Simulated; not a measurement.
# Field-gradient calculation, with input and output: Ga27P26 (charge +3) (part 1 of 2)

Ga27P26 (defect cell, 53 atoms in the cell, total charge +3), computed with DFT, PBE, plane waves, PAW, no spin polarisation.

The structure derives from an entry of the Crystallography Open Database.

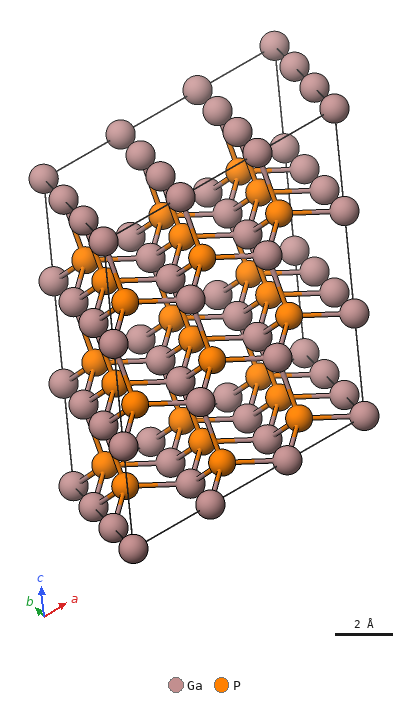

The structure (ball-and-stick view of the cell of the calculation, seen slightly off an axis). An atom can appear more than once, as a periodic image.

**Input file**
```yaml
crystal:
  lattice:
    - [0.0, 8.17575, 8.17575]
    - [8.17575, 0.0, 8.17575]
    - [8.17575, 8.17575, 0.0]
  atoms:
    - { symbol: Ga, position: [0.0, 0.0, 0.0] }
    - { symbol: Ga, position: [0.0, 0.0, 0.3333333333] }
    - { symbol: Ga, position: [0.0, 0.0, 0.6666666667] }
    - { symbol: Ga, position: [0.0, 0.3333333333, 0.0] }
    - { symbol: Ga, position: [0.0, 0.3333333333, 0.3333333333] }
    - { symbol: Ga, position: [0.0, 0.3333333333, 0.6666666667] }
    - { symbol: Ga, position: [0.0, 0.6666666667, 0.0] }
    - { symbol: Ga, position: [0.0, 0.6666666667, 0.3333333333] }
    - { symbol: Ga, position: [0.0, 0.6666666667, 0.6666666667] }
    - { symbol: Ga, position: [0.3333333333, 0.0, 0.0] }
    - { symbol: Ga, position: [0.3333333333, 0.0, 0.3333333333] }
    - { symbol: Ga, position: [0.3333333333, 0.0, 0.6666666667] }
    - { symbol: Ga, position: [0.3333333333, 0.3333333333, 0.0] }
    - { symbol: Ga, position: [0.3333333333, 0.3333333333, 0.3333333333] }
    - { symbol: Ga, position: [0.3333333333, 0.3333333333, 0.6666666667] }
    - { symbol: Ga, position: [0.3333333333, 0.6666666667, 0.0] }
    - { symbol: Ga, position: [0.3333333333, 0.6666666667, 0.3333333333] }
    - { symbol: Ga, position: [0.3333333333, 0.6666666667, 0.6666666667] }
    - { symbol: Ga, position: [0.6666666667, 0.0, 0.0] }
    - { symbol: Ga, position: [0.6666666667, 0.0, 0.3333333333] }
    - { symbol: Ga, position: [0.6666666667, 0.0, 0.6666666667] }
    - { symbol: Ga, position: [0.6666666667, 0.3333333333, 0.0] }
    - { symbol: Ga, position: [0.6666666667, 0.3333333333, 0.3333333333] }
    - { symbol: Ga, position: [0.6666666667, 0.3333333333, 0.6666666667] }
    - { symbol: Ga, position: [0.6666666667, 0.6666666667, 0.0] }
    - { symbol: Ga, position: [0.6666666667, 0.6666666667, 0.3333333333] }
    - { symbol: Ga, position: [0.6666666667, 0.6666666667, 0.6666666667] }
    - { symbol: P, position: [0.0833333333, 0.0833333333, 0.4166666667] }
    - { symbol: P, position: [0.0833333333, 0.0833333333, 0.75] }
    - { symbol: P, position: [0.0833333333, 0.4166666667, 0.0833333333] }
    - { symbol: P, position: [0.0833333333, 0.4166666667, 0.4166666667] }
    - { symbol: P, position: [0.0833333333, 0.4166666667, 0.75] }
    - { symbol: P, position: [0.0833333333, 0.75, 0.0833333333] }
    - { symbol: P, position: [0.0833333333, 0.75, 0.4166666667] }
    - { symbol: P, position: [0.0833333333, 0.75, 0.75] }
    - { symbol: P, position: [0.4166666667, 0.0833333333, 0.0833333333] }
    - { symbol: P, position: [0.4166666667, 0.0833333333, 0.4166666667] }
    - { symbol: P, position: [0.4166666667, 0.0833333333, 0.75] }
    - { symbol: P, position: [0.4166666667, 0.4166666667, 0.0833333333] }
    - { symbol: P, position: [0.4166666667, 0.4166666667, 0.4166666667] }
    - { symbol: P, position: [0.4166666667, 0.4166666667, 0.75] }
    - { symbol: P, position: [0.4166666667, 0.75, 0.0833333333] }
    - { symbol: P, position: [0.4166666667, 0.75, 0.4166666667] }
    - { symbol: P, position: [0.4166666667, 0.75, 0.75] }
    - { symbol: P, position: [0.75, 0.0833333333, 0.0833333333] }
    - { symbol: P, position: [0.75, 0.0833333333, 0.4166666667] }
    - { symbol: P, position: [0.75, 0.0833333333, 0.75] }
    - { symbol: P, position: [0.75, 0.4166666667, 0.0833333333] }
    - { symbol: P, position: [0.75, 0.4166666667, 0.4166666667] }
    - { symbol: P, position: [0.75, 0.4166666667, 0.75] }
    - { symbol: P, position: [0.75, 0.75, 0.0833333333] }
    - { symbol: P, position: [0.75, 0.75, 0.4166666667] }
    - { symbol: P, position: [0.75, 0.75, 0.75] }
total_charge: 3
kpoints:
  mp_grid: { grid: [2, 2, 2] }
scf:
  occupations: { method: fermi_dirac, width: 0.01 }
hamiltonian:
  xc: pbe
  pseudopotentials: { kind: paw }
output:
  forces: true
  stress: true
  populations: true
  efg: { quadrupole_moments_barn: { Ga: 0.107 }, contact_densities: true }
basis:
  ecutrho_ratio: 6
```

Run on 4 threads of Arm Neoverse V2, 24 GiB of memory available, shared host.

Launched with:
```bash
dft run input.yaml --threads 4 --pin off --max-ram 8192MiB --backend cpu --events-out ev --progress --plain --runs-dir out
```

**What the program printed**
```
Engine: dft, aarch64-unknown-linux-gnu
Pseudopotentials: kind: paw
Pseudopotential: Ga, paw, valence charge 13, recommended cutoff 420 eV (normal), Ga.paw
Pseudopotential: P, paw, valence charge 5, recommended cutoff 420 eV (normal), P.paw
Functional definition: PBE
  parameter kappa = 0.804
  parameter beta = 0.06672455060314922
  exchange = pbe_x(kappa = kappa, mu = beta*pi^2/3)
  correlation = pbe_c(beta = beta)
Crystal: 53 atoms, lattice volume = 1092.981 Å³
Basis set: ecut = 420 eV, 21331 PW (Γ), exchange–correlation on 192×192×192 points (8 copies of the dense FFT grid, shifted against one another)
Bands: 292, of which v1, the nominal top of the filled ones, is band 239 counted from 1 (238 counted from 0)
Symmetry: 24 space group operations
Space group: F-43m (ITA 216), of the structure as read, at distance tolerance 1.0e-4 Å
k-points: 3 of 8
Non-local potential: Ga, projectors of the file, l = 0: 2, l = 1: 2, l = 2: 3, l = 3: 1
Non-local potential: P, projectors of the file, l = 0: 2, l = 1: 2, l = 2: 2
PAW form: soft (Blöchl's): semilocal exchange-correlation on the pseudo side does not see the compensation charge
PAW one-centre angular grid: Ga, 590 points (default); XC on 64 Gauss nodes
PAW one-centre angular grid: P, 110 points (default); XC on 64 Gauss nodes
Initial density: superposition of atomic densities (neutral atoms scaled as one to the charged cell's electrons: chi_scale 0, normalization atom), corrected by the library's trained network
Initial wavefunctions: pseudopotential atomic-orbital guess
Functional: x = pbe(κ = 0.804, μ = 0.2195149727645171), c = pbe(β = 0.06672455060314922)
SCF iter   1: F=—  HF=-121831.419954 eV  |F-HF|=—  |Δ(HF+E_count)|=         —  Δρ=2.29e-2  dr2=6.41e0  ethr=1.77e-3  ⟨swp⟩=7.7  Hψ=3581  notcnv=0  defer=40
preconditioner: auto → LDOS  [insulator: Δε(μ)=0.152 eV  Ē_g=14.491 eV  σ=0.010 eV  W_gap=0.50  n_scr=258 (ndim 8)  ℏωp=24.6 eV  f_vac=0.011  D(μ)=25.05/eV (n_scr^D=168)  ε∞_Penn≈3.9  β→1.0]
SCF iter   2: F=—  HF=-121832.191438 eV  |F-HF|=—  |Δ(HF+E_count)|=   7.71e-1  Δρ=2.25e-2  dr2=5.33e0  ethr=1.34e-3  ⟨swp⟩=3.3  Hψ=1766  notcnv=0  defer=138
SCF iter   3: F=—  HF=-121829.418075 eV  |F-HF|=—  |Δ(HF+E_count)|=    2.77e0  Δρ=3.68e-3  dr2=5.06e-1  ethr=1.12e-3  ⟨swp⟩=3.3  Hψ=1491  notcnv=0  defer=138
SCF iter   4: F=—  HF=-121829.430874 eV  |F-HF|=—  |Δ(HF+E_count)|=   1.28e-2  Δρ=3.20e-3  dr2=7.26e-1  ethr=1.06e-4  ⟨swp⟩=3.7  Hψ=1584  notcnv=0  defer=143
SCF iter   5: F=—  HF=-121829.329617 eV  |F-HF|=—  |Δ(HF+E_count)|=   1.01e-1  Δρ=1.15e-3  dr2=9.22e-2  ethr=1.06e-4  ⟨swp⟩=3.3  Hψ=1070  notcnv=0  defer=143
SCF iter   6: F=—  HF=-121829.326226 eV  |F-HF|=—  |Δ(HF+E_count)|=   3.39e-3  Δρ=1.16e-3  dr2=1.14e-1  ethr=1.93e-5  ⟨swp⟩=3.0  Hψ=1008  notcnv=0  defer=143
SCF iter   7: F=—  HF=-121829.323062 eV  |F-HF|=—  |Δ(HF+E_count)|=   3.16e-3  Δρ=7.49e-4  dr2=4.69e-2  ethr=1.93e-5  ⟨swp⟩=1.0  Hψ=733  notcnv=0  defer=143
SCF iter   8: F=—  HF=-121829.320551 eV  |F-HF|=—  |Δ(HF+E_count)|=   2.51e-3  Δρ=3.18e-4  dr2=4.05e-3  ethr=9.82e-6  ⟨swp⟩=2.3  Hψ=764  notcnv=0  defer=143
SCF iter   9: F=—  HF=-121829.320174 eV  |F-HF|=—  |Δ(HF+E_count)|=   3.77e-4  Δρ=3.08e-4  dr2=6.79e-3  ethr=8.47e-7  ⟨swp⟩=2.0  Hψ=1460  notcnv=0  defer=143
SCF iter  10: F=—  HF=-121829.319889 eV  |F-HF|=—  |Δ(HF+E_count)|=   2.85e-4  Δρ=1.10e-4  dr2=4.57e-4  ethr=8.47e-7  ⟨swp⟩=2.0  Hψ=809  notcnv=0  defer=143
SCF iter  11: F=—  HF=-121829.319807 eV  |F-HF|=—  |Δ(HF+E_count)|=   8.11e-5  Δρ=6.39e-5  dr2=9.68e-5  ethr=9.55e-8  ⟨swp⟩=2.0  Hψ=1436  notcnv=0  defer=143
SCF iter  12: F=—  HF=-121829.320305 eV  |F-HF|=—  |Δ(HF+E_count)|=   4.97e-4  Δρ=5.57e-5  dr2=2.00e-4  ethr=2.02e-8  ⟨swp⟩=2.0  Hψ=1545  notcnv=0  defer=143
SCF iter  13: F=—  HF=-121829.320300 eV  |F-HF|=—  |Δ(HF+E_count)|=   4.91e-6  Δρ=1.94e-5  dr2=2.08e-5  ethr=2.02e-8  ⟨swp⟩=2.0  Hψ=871  notcnv=0  defer=143
SCF iter  14: F=—  HF=-121829.320298 eV  |F-HF|=—  |Δ(HF+E_count)|=   1.45e-6  Δρ=1.37e-5  dr2=8.03e-6  ethr=4.35e-9  ⟨swp⟩=2.0  Hψ=936  notcnv=0  defer=143
SCF iter  15: F=—  HF=-121829.320298 eV  |F-HF|=—  |Δ(HF+E_count)|=   1.26e-7  Δρ=9.71e-6  dr2=4.64e-6  ethr=1.68e-9  ⟨swp⟩=2.0  Hψ=1321  notcnv=0  defer=143
SCF iter  16: F=—  HF=-121829.320297 eV  |F-HF|=—  |Δ(HF+E_count)|=   8.64e-7  Δρ=3.80e-6  dr2=6.97e-7  ethr=9.70e-10  ⟨swp⟩=3.0  Hψ=1450  notcnv=0  defer=143
SCF iter  17: F=—  HF=-121829.320297 eV  |F-HF|=—  |Δ(HF+E_count)|=   2.16e-8  Δρ=2.08e-6  dr2=1.58e-7  ethr=1.46e-10  ⟨swp⟩=2.0  Hψ=943  notcnv=0  defer=143
SCF iter  18: F=-121829.320297 eV  HF=-121829.320297 eV  |F-HF|=5.25e-8  |Δ(HF+E_count)|=   1.49e-8  Δρ=1.35e-6  dr2=6.36e-8  ethr=2.09e-11  ⟨swp⟩=13.7  Hψ=4267  notcnv=0
SCF 1 converged in 18 iterations: F = -121829.320297 eV  dr2 = 6.36e-8
  greatest PAW one-centre occupation: 0.994 electrons in one spin orbital (limit 2), on the Ga atom at site 1 (counted from 0), in its partial waves of l = 2
```

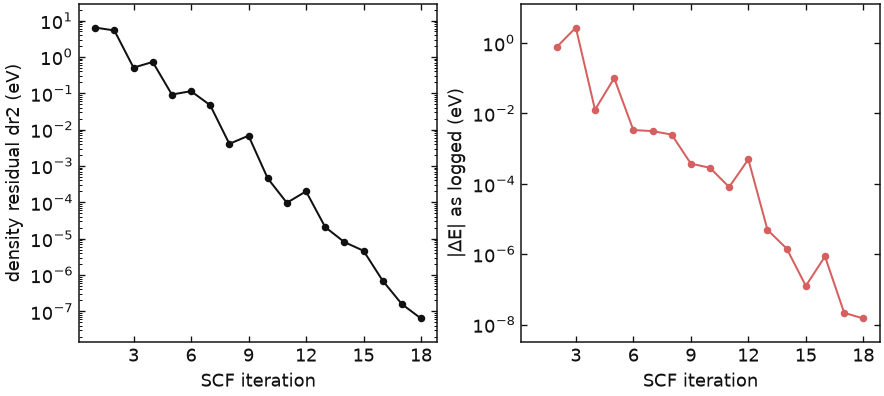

Convergence of the self-consistent field: density residual dr2 and size of the energy change against the SCF iteration. The residual comes down, with one marked jump up, by a factor of about 2, at step 12.

```
SCF converged after 18 iterations
Free energy (F): -121829.320297 eV
Harris-Foulkes:  -121829.320297 eV  (|F-HF|=5.25e-8)
Internal energy: -121829.302532 eV  (E = F + TS)
E sigma→0 (E₀):  -121829.311415 eV
Entropy (-TS):   -0.017765 eV (-0.335 meV/atom)
Fermi energy:    6.562059 eV
--- Per-component energies (eV) ---
  E_band       = -1687.034246
  E_kinetic    = 4912.939481
  E_local      = -59659.753179  (includes V_loc(G=0)·N_el)
  E_nonlocal   = 12344.481839
  E_hartree    = 27562.775875
  E_xc         = -3433.954090
  E_vxc        = -3106.351775  (∫ρ·V_xc dr)
  E_paw        = -68504.438290  (= ΣΔE_a)
  E_vpaw       = -11303.902877  (= ΣTr[D̂ρ^β])
  E_aug_tail   = -0.000008  (compensation charges beyond the density's cutoff)
  E_ewald      = -35051.354160
  E_smearing   = -0.017765  (= −TS)
  E_closure    = 0.000000  (closes the sum)
  E_deformation_potential = 39.730700  (in the stress; not in F)
  Σ components = -121829.320297   (vs F -121829.320297, Δ=0.00e0)
--- Forces (eV/Å), atoms counted from 1 ---
  atom   1  Ga    -0.25849210    -0.25849210    -0.25849210
  atom   2  Ga     0.25849210     0.25849210    -0.25849210
  atom   3  Ga     0.00000000    -0.00000000    -0.37907022
  atom   4  Ga     0.25849210    -0.25849210     0.25849210
  atom   5  Ga     0.09598736     0.01009387     0.01009387
  atom   6  Ga    -0.01009387    -0.09598736     0.01009387
  atom   7  Ga     0.00000000    -0.37907022    -0.00000000
  atom   8  Ga    -0.01009387     0.01009387    -0.09598736
  atom   9  Ga     0.37907022    -0.00000000     0.00000000
  atom  10  Ga    -0.25849210     0.25849210     0.25849210
  atom  11  Ga     0.01009387     0.09598736     0.01009387
  atom  12  Ga    -0.09598736    -0.01009387     0.01009387
  atom  13  Ga     0.01009387     0.01009387     0.09598736
  atom  14  Ga     0.00000000    -0.00000000     0.00000000
  atom  15  Ga    -0.01009387    -0.01009387     0.09598736
  atom  16  Ga    -0.09598736     0.01009387    -0.01009387
  atom  17  Ga    -0.01009387     0.09598736    -0.01009387
  atom  18  Ga    -0.00771824     0.00771824     0.00771824
  atom  19  Ga    -0.37907022    -0.00000000     0.00000000
  atom  20  Ga     0.01009387    -0.01009387    -0.09598736
  atom  21  Ga     0.00000000     0.37907022    -0.00000000
  atom  22  Ga     0.01009387    -0.09598736    -0.01009387
  atom  23  Ga     0.09598736    -0.01009387    -0.01009387
  atom  24  Ga     0.00771824    -0.00771824     0.00771824
  atom  25  Ga     0.00000000    -0.00000000     0.37907022
  atom  26  Ga     0.00771824     0.00771824    -0.00771824
  atom  27  Ga    -0.00771824    -0.00771824    -0.00771824
  atom  28  P     -0.20367105    -0.20367105     0.27424761
  atom  29  P      0.20367105     0.20367105     0.27424761
  atom  30  P     -0.20367105     0.27424761    -0.20367105
  atom  31  P      0.00805401    -0.00805401    -0.00805401
  atom  32  P     -0.27424761     0.20367105    -0.20367105
  atom  33  P      0.20367105     0.27424761     0.20367105
  atom  34  P     -0.27424761    -0.20367105     0.20367105
  atom  35  P     -0.01455040     0.01455040     0.01455040
  atom  36  P      0.27424761    -0.20367105    -0.20367105
  atom  37  P     -0.00805401     0.00805401    -0.00805401
  atom  38  P      0.20367105    -0.27424761    -0.20367105
  atom  39  P     -0.00805401    -0.00805401     0.00805401
  atom  40  P      0.00805401     0.00805401     0.00805401
  atom  41  P     -0.00000000     0.00000000     0.00912048
  atom  42  P      0.20367105    -0.20367105    -0.27424761
  atom  43  P     -0.00000000     0.00912048     0.00000000
  atom  44  P     -0.00912048     0.00000000     0.00000000
  atom  45  P      0.27424761     0.20367105     0.20367105
  atom  46  P     -0.20367105    -0.27424761     0.20367105
  atom  47  P      0.01455040    -0.01455040     0.01455040
  atom  48  P     -0.20367105     0.20367105    -0.27424761
  atom  49  P      0.00912048     0.00000000     0.00000000
  atom  50  P     -0.00000000    -0.00912048     0.00000000
  atom  51  P      0.01455040     0.01455040    -0.01455040
  atom  52  P     -0.00000000     0.00000000    -0.00912048
  atom  53  P     -0.01455040    -0.01455040    -0.01455040
  max |Σ_I F_I| component: 6.35e-16 eV/Å
--- Stress (GPa, compression-positive) ---
        2.722990      -0.000000      -0.000000
       -0.000000       2.722990       0.000000
       -0.000000       0.000000       2.722990
  P = ⅓ Tr σ = 2.7230 GPa (27.230 kbar)
--- PAW observables at the nuclei: V_zz in 10²¹ V/m², potentials from the cell's mean, atoms counted from 1 ---
  atom   1  Ga V_zz =   +15.042894   η = 0.0000   by run symmetry: allowed   C_q = +38.9197 MHz
            electrostatic potential = -4129.604086 V   contact ρ = 187422.562793 e/Å³
  atom   2  Ga V_zz =   +15.042894   η = 0.0000   by run symmetry: allowed   C_q = +38.9197 MHz
            electrostatic potential = -4129.604086 V   contact ρ = 187422.562793 e/Å³
  atom   3  Ga V_zz =    +1.267010   η = 0.9033   by run symmetry: allowed   C_q = +3.2781 MHz
            electrostatic potential = -4129.979991 V   contact ρ = 187414.605691 e/Å³
  atom   4  Ga V_zz =   +15.042894   η = 0.0000   by run symmetry: allowed   C_q = +38.9197 MHz
            electrostatic potential = -4129.604086 V   contact ρ = 187422.562793 e/Å³
  atom   5  Ga V_zz =    -0.201418   η = 0.6101   by run symmetry: allowed   C_q = -0.5211 MHz
            electrostatic potential = -4130.085375 V   contact ρ = 187414.211944 e/Å³
  atom   6  Ga V_zz =    -0.201418   η = 0.6101   by run symmetry: allowed   C_q = -0.5211 MHz
            electrostatic potential = -4130.085375 V   contact ρ = 187414.211944 e/Å³
  atom   7  Ga V_zz =    +1.267010   η = 0.9033   by run symmetry: allowed   C_q = +3.2781 MHz
            electrostatic potential = -4129.979991 V   contact ρ = 187414.605691 e/Å³
  atom   8  Ga V_zz =    -0.201418   η = 0.6101   by run symmetry: allowed   C_q = -0.5211 MHz
            electrostatic potential = -4130.085375 V   contact ρ = 187414.211944 e/Å³
  atom   9  Ga V_zz =    +1.267010   η = 0.9033   by run symmetry: allowed   C_q = +3.2781 MHz
            electrostatic potential = -4129.979991 V   contact ρ = 187414.605691 e/Å³
  atom  10  Ga V_zz =   +15.042894   η = 0.0000   by run symmetry: allowed   C_q = +38.9197 MHz
            electrostatic potential = -4129.604086 V   contact ρ = 187422.562793 e/Å³
  atom  11  Ga V_zz =    -0.201418   η = 0.6101   by run symmetry: allowed   C_q = -0.5211 MHz
            electrostatic potential = -4130.085375 V   contact ρ = 187414.211944 e/Å³
  atom  12  Ga V_zz =    -0.201418   η = 0.6101   by run symmetry: allowed   C_q = -0.5211 MHz
            electrostatic potential = -4130.085375 V   contact ρ = 187414.211944 e/Å³
  atom  13  Ga V_zz =    -0.201418   η = 0.6101   by run symmetry: allowed   C_q = -0.5211 MHz
            electrostatic potential = -4130.085375 V   contact ρ = 187414.211944 e/Å³
  atom  14  Ga V_zz =    -0.000000   η = 0.0000   by run symmetry: forbidden   C_q = -0.0000 MHz
            electrostatic potential = -4130.126066 V   contact ρ = 187414.424174 e/Å³
  atom  15  Ga V_zz =    -0.201418   η = 0.6101   by run symmetry: allowed   C_q = -0.5211 MHz
            electrostatic potential = -4130.085375 V   contact ρ = 187414.211944 e/Å³
  atom  16  Ga V_zz =    -0.201418   η = 0.6101   by run symmetry: allowed   C_q = -0.5211 MHz
            electrostatic potential = -4130.085375 V   contact ρ = 187414.211944 e/Å³
  atom  17  Ga V_zz =    -0.201418   η = 0.6101   by run symmetry: allowed   C_q = -0.5211 MHz
            electrostatic potential = -4130.085375 V   contact ρ = 187414.211944 e/Å³
  atom  18  Ga V_zz =    -0.030010   η = 0.0000   by run symmetry: allowed   C_q = -0.0776 MHz
            electrostatic potential = -4130.125593 V   contact ρ = 187414.214974 e/Å³
  atom  19  Ga V_zz =    +1.267010   η = 0.9033   by run symmetry: allowed   C_q = +3.2781 MHz
            electrostatic potential = -4129.979991 V   contact ρ = 187414.605691 e/Å³
  atom  20  Ga V_zz =    -0.201418   η = 0.6101   by run symmetry: allowed   C_q = -0.5211 MHz
            electrostatic potential = -4130.085375 V   contact ρ = 187414.211944 e/Å³
  atom  21  Ga V_zz =    +1.267010   η = 0.9033   by run symmetry: allowed   C_q = +3.2781 MHz
            electrostatic potential = -4129.979991 V   contact ρ = 187414.605691 e/Å³
  atom  22  Ga V_zz =    -0.201418   η = 0.6101   by run symmetry: allowed   C_q = -0.5211 MHz
            electrostatic potential = -4130.085375 V   contact ρ = 187414.211944 e/Å³
  atom  23  Ga V_zz =    -0.201418   η = 0.6101   by run symmetry: allowed   C_q = -0.5211 MHz
            electrostatic potential = -4130.085375 V   contact ρ = 187414.211944 e/Å³
  atom  24  Ga V_zz =    -0.030010   η = 0.0000   by run symmetry: allowed   C_q = -0.0776 MHz
            electrostatic potential = -4130.125593 V   contact ρ = 187414.214974 e/Å³
  atom  25  Ga V_zz =    +1.267010   η = 0.9033   by run symmetry: allowed   C_q = +3.2781 MHz
            electrostatic potential = -4129.979991 V   contact ρ = 187414.605691 e/Å³
  atom  26  Ga V_zz =    -0.030010   η = 0.0000   by run symmetry: allowed   C_q = -0.0776 MHz
            electrostatic potential = -4130.125593 V   contact ρ = 187414.214974 e/Å³
  atom  27  Ga V_zz =    -0.030010   η = 0.0000   by run symmetry: allowed   C_q = -0.0776 MHz
            electrostatic potential = -4130.125593 V   contact ρ = 187414.214974 e/Å³
  atom  28  P  V_zz =    +2.541993   η = 0.0168   by run symmetry: allowed
            electrostatic potential = -1494.115995 V   contact ρ = 16019.785045 e/Å³
  atom  29  P  V_zz =    +2.541993   η = 0.0168   by run symmetry: allowed
            electrostatic potential = -1494.115995 V   contact ρ = 16019.785045 e/Å³
  atom  30  P  V_zz =    +2.541993   η = 0.0168   by run symmetry: allowed
            electrostatic potential = -1494.115995 V   contact ρ = 16019.785045 e/Å³
  atom  31  P  V_zz =    +0.086891   η = 0.0000   by run symmetry: allowed
            electrostatic potential = -1494.297793 V   contact ρ = 16019.405056 e/Å³
  atom  32  P  V_zz =    +2.541993   η = 0.0168   by run symmetry: allowed
```

The run behind this (53 atoms in its input) took 55 s of wall time on 4 threads of Arm Neoverse V2. The machine was shared with other jobs. The program was a development build.
